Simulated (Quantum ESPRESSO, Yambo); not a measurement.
# Quasiparticle gap of BeTe (F-43m) in Yambo, part 3 of 3

Wanted: ground state, empty states, screening and self-energy for BeTe (F-43m).

Quantum ESPRESSO 7.5 and Yambo 5.3.0; PBE and many-body steps on it, plane waves. Known limits of the many-body steps: not at the basis limit; exchange with frozen shells missing; no spin-orbit coupling; coarse k mesh.

So far. Step 3 (Bands along the symmetry lines): The gap is 1.864 eV, as in the run before at this level. Step 4 (Empty states on the mesh, 4×4×4 mesh, 283 bands): On this mesh the gap is 1.864 eV.

The database entry behind the starting cell differs from later determinations by our own check (an axis about 1.5 % short against later determinations), so it need not match the best structure at ambient conditions.

**6. Screening and self-energy, 4×4×4 mesh, 283 bands, screening to 217.7 eV**

G0W0 replaces the xc potential by the self-energy, built once from these orbitals. Only a window of levels is corrected, while the sums run over the empty bands that the input names.

This step: G0W0 on PBE, plane waves, norm-conserving pseudopotentials.

gw3.in reads:

```
HF_and_locXC
gw0
dyson
ppa
em1d
rim_cut
RandQpts= 1000000
RandGvec= 1 RL
EXXRLvcs= 76 Ry
VXCRLvcs= 304 Ry
Chimod= "HARTREE"
% BndsRnXp
 1 | 283 |
%
NGsBlkXp= 16 Ry
% LongDrXp
 1 | 1 | 1 |
%
% GbndRnge
 1 | 283 |
%
DysSolver= "n"
ExtendOut
PPAPntXp= 27.21138 eV
% QPkrange
 1 | 1 | 9 | 12 |
 7 | 7 | 9 | 12 |
%
```

Run with:

```sh
> OMP_NUM_THREADS=1 mpirun -n 4 yambo -F gw3.in -J gw3 -C gw3 > gw3.log
```

Output:

```text
 Yambo, version 5.3.0

 [02] CORE Variables Setup
 =========================

  [... cell, symmetries and grids as in the set-up ...]

  [02.05] Energies & Occupations
  ==============================

  [X] === General ===
  [X] Electronic Temperature                        :  0.000000  0.000000 [eV K]
  [X] Bosonic    Temperature                        :  0.000000  0.000000 [eV K]
  [X] Finite Temperature mode                       : no
  [X] El. density                                   :  0.47050E+24 [cm-3]
  [X] Fermi Level                                   :  8.437427 [eV]

  [X] === Gaps and Widths ===
  [X] Conduction Band Min                           :  1.864207 [eV]
  [X] Valence Band Max                              :  0.000000 [eV]
  [X] Filled Bands                                  :  10
  [X] Empty Bands                                   :   11  283
  [X] Direct Gap                                    :  3.605898 [eV]
  [X] Direct Gap localized at k                     :  1
  [X] Indirect Gap                                  :  1.864207 [eV]
  [X] Indirect Gap between kpts                     :   1   7
  [X] Last valence band width                       :  3.441678 [eV]
  [X] 1st conduction band width                     :  3.469896 [eV]

 [03] Transferred momenta grid and indexing
 ==========================================

 IBZ Q-points                                      :   8
 BZ  Q-points                                      :   64

 K/Q-points units:
 rlu = crystal or reduced units; cc = cartesian coordinates; iku = interal k-units

 Q [1]          [rlu]:  0.000000  0.000000  0.000000
 Q [2]          [rlu]: -0.61447E-17 -0.61447E-17  0.25000
 Q [3]          [rlu]:  0.12289E-16  0.12289E-16 -0.50000
 Q [4]          [rlu]:  0.22146E-16  0.25000      0.25000
 Q [5]          [rlu]: -0.24636E-16  0.25000      0.50000
 Q [6]          [rlu]:  0.12289E-16  0.25000     -0.25000
 Q [7]          [rlu]: -0.44291E-16 -0.50000     -0.50000
 Q [8]          [rlu]:  0.250000 -0.500000 -0.250000

 [04] Coloumb potential Random Integration (RIM)
 ===============================================

  [04.01] RIM initialization
  ==========================

  * Diagonal components only detected *

  8 x (sBL volume)        :  0.108090 [a.u.]
  sBZ random points       :  1000000
  Points outside the sBZ  :   7987327
  RL volume               :  0.864716 [a.u.]
  Integrated volume       :  0.866088 [a.u.]

  [04.02] RIM integrals
  =====================

  Gamma point sphere radius             :  0.086406 [a.u.]
  Points outside the sphere             :   799513
  [Int_sBZ(q=0) 1/q^2]*(Vol_sBZ)^(-1/3) =:  7.764325
                                 should be <:  7.795600

  Summary of Coulomb integrals for non-metallic bands |Q|[au] RIM/Bare

  Q [1] 0.100000E-4 0.995988 * Q [2] 0.259879 1.065884
  Q [4] 0.300083 1.064810 * Q [6] 0.424381 1.027704
  Q [5] 0.497631 1.020409 * Q [3] 0.519759 1.018308
  Q [7] 0.600166 1.014905 * Q [8] 0.671006 1.011860

 [05] Dipoles
 ============

  [05.01] Setup: observables and procedures
  =========================================

 [06] Dynamic Dielectric Matrix (PPA)
 ====================================

 [WR./gw3//ndb.pp]---------------------------------------------------------------
  Brillouin Zone Q/K grids (IBZ/BZ)                :    8   64    8   64
  RL vectors                                       :   3943 [WF]
  Coulomb cutoff potential                         : none
  Electronic Temperature                           :  0.000000 [K]
  Bosonic    Temperature                           :  0.000000 [K]
  PPA    diel. fun.  energies                      : Perdew, Burke & Ernzerhof(X)+Perdew, Burke & Ernzerhof(C)
  wavefunctions                                    : Perdew, Burke & Ernzerhof(X)+Perdew, Burke & Ernzerhof(C)
  Global Gauge                                     : length
  X matrix size                                    :   339
  X band range                                     :    1  283
  X e/h energy range                               : -1.000000 -1.000000 [eV]
  X Time ordering                                  : R
  X Hxc Kernel                                     : HARTREE
  X Drude frequency                                :  0.000000  0.000000
  X poles                                          :  100.0000 [o/o]
  RL vectors in the sum                            :   3943
  [r,Vnl] included                                 : yes
  Field direction                                  :  0.577350E-5  0.577350E-5  0.577350E-5
  BZ energy Double Grid                            : no
  BZ energy DbGd points                            : 0
  BZ Q point size factor                           : -1.000000
  X Optical Averaged directions                    : none

 [07] Local Exchange-Correlation + Non-Local Fock
 ================================================

 [VXC] Plane waves :  25749
 [EXS] Plane waves :   3215

 QP @ state[ 1 ] K range:  1  1
 QP @ state[ 1 ] b range:   9  12
 QP @ state[ 2 ] K range:   7   7
 QP @ state[ 2 ] b range:   9  12

 [xc] Functional : Perdew, Burke & Ernzerhof(X)+Perdew, Burke & Ernzerhof(C)
 [xc] LIBXC used to calculate xc functional
  PP Number of Atomic Species                      :  2
  NLCC RL compoments                               :  25749
  PP Number of Atomic Species                      :  2
  NLCC RL compoments                               :  25749

 [xc] E_xc :  -12.33430 [Ha]
      E_xc :  -24.66860 [Ry]

  Local XC kind (lXC) : Perdew, Burke & Ernzerhof(X)+Perdew, Burke & Ernzerhof(C)
  Non-Local XC kind (nlXC) : Hartree-Fock

  Corrections @ K [1] :  [eV]
 <9|nlXC|9> = -15.32537 -0.65840E-17 <9|lXC|9> = -12.66958 -0.75527E-15
 <10|nlXC|10> = -15.32525  0.26063E-17 <10|lXC|10> = -12.66958  0.18881E-15
 <11|nlXC|11> = -5.826542 -0.23834E-18 <11|lXC|11> = -10.43606  0.37369E-19
 <12|nlXC|12> = -5.826787  0.31771E-17 <12|lXC|12> = -10.43606  0.18882E-15

  Corrections @ K [7] :  [eV]
 <9|nlXC|9> = -14.87692  0.81457E-17 <9|lXC|9> = -11.44079 -0.14023E-19
 <10|nlXC|10> = -14.87696 -0.11399E-16 <10|lXC|10> = -11.44079 -0.94408E-16
 <11|nlXC|11> = -5.042728 -0.53954E-17 <11|lXC|11> = -8.978121 -0.36514E-16
 <12|nlXC|12> = -5.563483 -0.15817E-17 <12|lXC|12> = -9.758901  0.59003E-16

 [08] Dyson equation: Newton solver
 ==================================

  [08.01] G0W0 (W PPA)
  ====================

  [  GW  ] Bands range     :    1  283
  [GW/PPA] G damping       :  0.100000 [eV]

  QP @ state[ 1 ] K range:  1  1
  QP @ state[ 1 ] b range:   9  12
  QP @ state[ 2 ] K range:   7   7
  QP @ state[ 2 ] b range:   9  12

   Sc/G bands                                       :    1  283
   Sc/G damping                                     :  0.100000 ev
   Sc bands terminator                              : no
   Sx RL components                                 :   3215

   QP @ state[ 1 ] K range                          :  1  1
   QP @ state[ 1 ] b range                          :   9  12
   QP @ state[ 2 ] K range                          :   7   7
   QP @ state[ 2 ] b range                          :   9  12
   GF energies kind                                 : Perdew, Burke & Ernzerhof(X)+Perdew, Burke & Ernzerhof(C)
   GF WF`s kind                                     : Perdew, Burke & Ernzerhof(X)+Perdew, Burke & Ernzerhof(C)
   Xs energies kind                                 : Perdew, Burke & Ernzerhof(X)+Perdew, Burke & Ernzerhof(C)
   Xs WF`s kind                                     : Perdew, Burke & Ernzerhof(X)+Perdew, Burke & Ernzerhof(C)

 [11] Game Over & Game summary
```

Numbers from this step:

| Quantity | Value |
| --- | --- |
| G0W0 gap on the points computed | 3.311 eV |
| starting gap on the mesh | 1.864 eV |
| k of the valence top | 0, 0, 0 |
| k of the conduction bottom | 0, -0.5, -0.5 |
| least direct G0W0 gap on the computed points | 5.299 eV |
| Z at the valence top | 0.8083 |
| Z at the conduction bottom | 0.8203 |

The gap on the mesh goes from 1.86 eV to 3.31 eV, a correction of +1.45 eV.

Limits: finite bands, cutoff and mesh; exchange with frozen shells missing; no spin-orbit coupling; coarse k mesh. v1 is the top filled band, c1 the lowest empty one. Levels before and after the correction, in eV, zero at the valence-band top of each column:

|  | conduction bottom | valence top |
| --- | --- | --- |
| Kohn-Sham | 1.86 | 0.00 |
| G0W0 | 3.31 | 0.00 |

|  | level | energy (eV) |
| --- | --- | --- |
| Kohn-Sham | Γ v2-v1 | 0.000 |
| Kohn-Sham | Γ c1-c2 | 3.606 |
| Kohn-Sham | (0 -0.5 -0.5) v2-v1 | -2.823 |
| Kohn-Sham | (0 -0.5 -0.5) c1 | 1.864 |
| Kohn-Sham | (0 -0.5 -0.5) c2 | 2.622 |
| G0W0 | Γ v2-v1 | 0.000 |
| G0W0 | Γ c1-c2 | 5.299 |
| G0W0 | (0 -0.5 -0.5) v2-v1 | -2.806 |
| G0W0 | (0 -0.5 -0.5) c1 | 3.311 |
| G0W0 | (0 -0.5 -0.5) c2 | 4.223 |

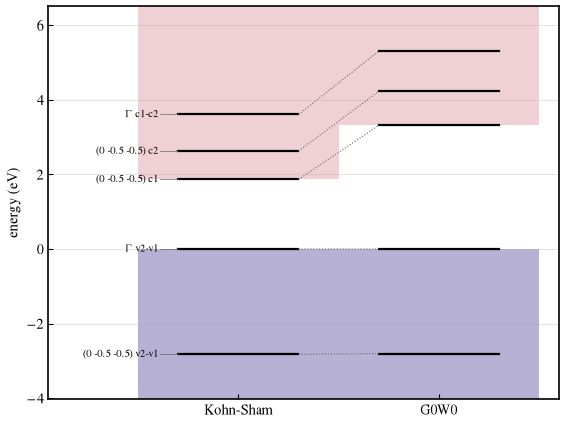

Levels before and after the correction. Shaded: valence and conduction bands.

**7. Where the time went**

Times are wall times on the hardware named with each run, good to a factor of about two.

| step | time | memory (GiB) |
| --- | --- | --- |
| ground state | 4 s | 0.22 |
| bands along the symmetry lines | 3.8 s | 0.21 |
| empty states on the mesh | 19 s | 0.53 |

**8. Outcome**

| Quantity | Value |
| --- | --- |
| PBE gap | 1.86 eV, indirect |
| G0W0 gap on the mesh | 3.31 eV |
| GW settings | 4×4×4 mesh, 283 bands, screening to 217.7 eV, Godby-Needs plasmon pole |
| known limits | not at the basis limit; exchange with frozen shells missing; no spin-orbit coupling; coarse k mesh |

**Reading.** G0W0 moves the gap on the mesh from 1.86 eV to 3.31 eV (+1.45 eV), with Z of 0.81 and 0.82 at the edges. Only 2 of the mesh's irreducible points were corrected, so a valley elsewhere could overtake. The dearest step here is «screening and self-energy». Bands and cutoff are finite, so the gap is not at the basis limit. The miss can reach some tenths of an eV and take either sign; the mesh is an error of its own. In the G0W0 run levels were corrected at 2 k points alone, so a gap called «on the mesh» is the least over those, and an edge elsewhere would be missed. The 4×4×4 mesh is coarse for this cell, which bears on the long-range parts of exchange and screening. The norm-conserving file of at least one element keeps a d shell over frozen s and p shells of the same row. Exchange with those shells is missing from the self-energy, an error of 0.3 to 0.9 eV in cases checked, whose sign depends on which edge lies on those atoms. The many-body steps are scalar-relativistic: spin-orbit coupling is not in them.

[Paths, hosts, dates, memory and timing lines, banners, echoed tables and standing remarks are left out of the program output.]

[Logs are printed without paths, hosts, clocks, repeated set-up lines and the standing remarks that a program may print on its own settings, such as how far it seeks lower states.]

[Runs of the session that timed out or met a known fault of the program may be left out.]

[Hosts, paths, dates, database ids (printed as entryN), source tags and the programs' standing remarks are cut or masked in the printed files.]
